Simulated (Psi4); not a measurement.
# HI (hydrogen iodide): revPBE/def2-TZVPPD (core potential)

What is the vertical electron affinity of HI (hydrogen iodide) at revPBE/def2-TZVPPD (core potential)? 

The calculation is run with Psi4 1.11.

1 further run of the same task is left out (it didn't finish).

**The experiment to reproduce.**

NIST CCCBDB quotes, for the gas: dipole moment 0.45 D.

The results are compared with them further down.

### 1 The molecule

HI: 2 atoms, total charge 0, spin state singlet. As SMILES, `I`. The coordinates come from a PBE0-D4/def2-TZVP relaxation.

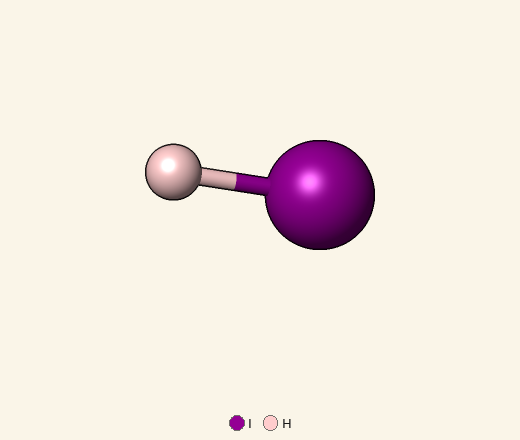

Viewed from a chosen angle; iodine purple, hydrogen pink.

### 2 Energy and gradient at revPBE/def2-TZVPPD (core potential)

The input, job.inp:

```
memory 1.6 GB

molecule molecule1 {
  I     -0.683900     0.245800    -0.346200
  H      0.683900    -0.245800     0.346200
  symmetry c1
  no_reorient
  no_com
}

set {
  puream true
  e_convergence 1e-09
  d_convergence 1e-08
  scf_type pk
  dft_radial_points 99
  dft_spherical_points 590
}

result, w = gradient("revpbe/def2-TZVPPD", return_wfn=True)
```

Launch:

```
$ psi4 job.inp job.out -n 1
```

job.out:

```text
[...]
    !!!  WARNING: ECP capability is in beta. Please check occupations closely.  !!!
[...]
  Running in c1 symmetry.
[...]
  Nuclear repulsion =    8.217251164594733
[...]
  Multiplicity = 1
[...]
  Nalpha       = 13
  Nbeta        = 13
[...]
    Number of basis functions: 76
[...]
   @RKS iter   1:  -297.86345273107071   -1.68443e+00   1.37531e-02 ADIIS/DIIS
[...]
   @RKS iter  11:  -298.34995733853100   -7.95808e-13   1.26715e-09 DIIS
[...]
    Orbital Energies [Eh]
    ---------------------
    Doubly Occupied:
       1A     -6.622712     2A     -4.690474     3A     -4.678385
       4A     -4.678385     5A     -1.826769     6A     -1.822428
       7A     -1.822428     8A     -1.812538     9A     -1.812538
      10A     -0.656724    11A     -0.375394    12A     -0.248276
      13A     -0.248276
[...]
  @RKS Final Energy:  -298.34995733853100
   => Energetics <=
    Nuclear Repulsion Energy =              8.2172511645947335
    One-Electron Energy =                -534.7433278051196339
    Two-Electron Energy =                 250.7792957571157046
    DFT Exchange-Correlation Energy =     -22.6031764551217940
    Empirical Dispersion Energy =           0.0000000000000000
    VV10 Nonlocal Energy =                  0.0000000000000000
    Total Energy =                       -298.3499573385309986
[...]
 Multipole Moments:
 ------------------------------------------------------------------------------------
     Multipole            Electronic (a.u.)      Nuclear  (a.u.)        Total (a.u.)
 ------------------------------------------------------------------------------------
 L = 1.  Multiply by 2.5417464519 to convert [e a0] to [Debye]
 Dipole X            :         31.1490323          -31.0172087            0.1318236
 Dipole Y            :        -11.1952510           11.1478724           -0.0473786
 Dipole Z            :         15.7680873          -15.7013564            0.0667309
 Magnitude           :                                                    0.1551619
[...]
  -Total Gradient:
     Atom            X                  Y                   Z
    ------   -----------------  -----------------  -----------------
       1        0.004902692441    -0.001762072991     0.002481812040
       2       -0.004916023319     0.001766864232    -0.002488560322
[...]
```

Run time: 6 s. Hardware: 1 thread of Intel Xeon 6975P-C (Granite Rapids), shared host; peak memory 0.5 GiB.

### 3 The doublet anion: a single-point energy at U-revPBE/def2-TZVPPD (core potential)

The input, hi.in:

```
memory 1.6 GB

molecule geom {
  -1 2
  I
  H 1 R2

  R2 = 1.609958
  symmetry c1
}

set {
  reference            uks
  puream               true
  e_convergence        1e-09
  d_convergence        1e-08
  scf_type             pk
  dft_radial_points    99
  dft_spherical_points 590
  maxiter              100
}

result, w = energy("revpbe/def2-TZVPPD", return_wfn=True)
oeprop(w, "MULLIKEN_CHARGES", "MAYER_INDICES", "DIPOLE")
print_variables()
```

Launch:

```
$ psi4 hi.in hi.out -n 1
```

hi.out:

```text
[...]
    !!!  WARNING: ECP capability is in beta. Please check occupations closely.  !!!
[...]
  Running in c1 symmetry.
[...]
  Nuclear repulsion =    8.217251795854303
[...]
  Multiplicity = 2
[...]
  Nalpha       = 14
  Nbeta        = 13
[...]
    Number of basis functions: 76
[...]
   @UKS iter   1:  -297.60081531646256   -1.40332e+00   1.54911e-02 ADIIS/DIIS
[...]
   @UKS iter  17:  -298.32475134025793   -6.48015e-12   4.84968e-09 DIIS
[...]
   @S^2 Observed:                7.518208781E-01
[...]
    Orbital Energies [Eh]
    ---------------------
    Alpha Occupied:
       1A     -6.412333     2A     -4.478081     3A     -4.469192
       4A     -4.469192     5A     -1.615048     6A     -1.611708
       7A     -1.611708     8A     -1.604514     9A     -1.604514
      10A     -0.450634    11A     -0.166848    12A     -0.053713
      13A     -0.053713    14A      0.103486
    Alpha Virtual:
      15A      0.113522    16A      0.126549    17A      0.126549
      18A      0.166732    19A      0.218669    20A      0.218669
      21A      0.233782    22A      0.233783    23A      0.275018
      24A      0.291694    25A      0.356682    26A      0.356682
[...]
  @UKS Final Energy:  -298.32475134025793
   => Energetics <=
    Nuclear Repulsion Energy =              8.2172517958543025
    One-Electron Energy =                -540.1049609658430199
    Two-Electron Energy =                 256.3323990989582626
    DFT Exchange-Correlation Energy =     -22.7694412692274355
    Empirical Dispersion Energy =           0.0000000000000000
    VV10 Nonlocal Energy =                  0.0000000000000000
    Total Energy =                       -298.3247513402579330
[...]
 Multipole Moments:
 ------------------------------------------------------------------------------------
     Multipole            Electronic (a.u.)      Nuclear  (a.u.)        Total (a.u.)
 ------------------------------------------------------------------------------------
 L = 1.  Multiply by 2.5417464519 to convert [e a0] to [Debye]
 Dipole X            :          0.0000000            0.0000000            0.0000000
 Dipole Y            :         -0.0000002            0.0000000           -0.0000002
 Dipole Z            :         -1.5266741            2.4191335            0.8924595
 Magnitude           :                                                    0.8924595
[...]
  Mulliken Charges: (a.u.)
   Center  Symbol    Alpha    Beta     Spin     Total
       1     I    13.53986 12.60890  0.93096 -1.14875
       2     H     0.46014  0.39110  0.06904  0.14875
   Total alpha = 14.00000, Total beta = 13.00000, Total charge = -1.00000
  Mayer Bond Indices:
  Total Bond Index:
  Irrep: 1 Size: 2 x 2
                 1                   2
[...]
```

Wall time 6 s (1 thread of Intel Xeon 6975P-C (Granite Rapids), shared host); peak memory 0.5 GiB.

### 4 Results

Level: revPBE/def2-TZVPPD (core potential).

| quantity | value |
| --- | --- |
| singlet HI: total energy | -298.34996 Eh |
| singlet HI: dipole moment | 0.39 D |
| singlet HI: HOMO energy | -6.76 eV |
| singlet HI: LUMO energy | -1.75 eV |
| singlet HI: HOMO–LUMO gap | 5.00 eV |
| singlet HI: largest force on an atom | 0.298 eV/Å |
| doublet anion: total energy | -298.32475 Eh |
| doublet anion: HOMO energy (highest over α and β) | 2.82 eV |
| doublet anion: LUMO energy (lowest over α and β) | 3.09 eV |
| doublet anion: ⟨S²⟩ | 0.752 |
| vertical electron affinity (to the doublet anion) | -0.686 eV |

In words: The anion lies 0.69 eV (66.2 kJ/mol) above the neutral: the electron isn't bound at this level, and such a value depends on the basis. The largest force (singlet HI) is 0.30 eV/Å: the shape isn't a stationary point for this species at this level. At revPBE/def2-TZVPPD: The measured dipole moment is 0.45 D (NIST CCCBDB); the computed value is 0.06 D (12 %) too low. The HOMO (doublet anion) lies at positive energy, 2.82 eV, as semi-local functionals often give for anions; only total energies tell whether the electron is bound.
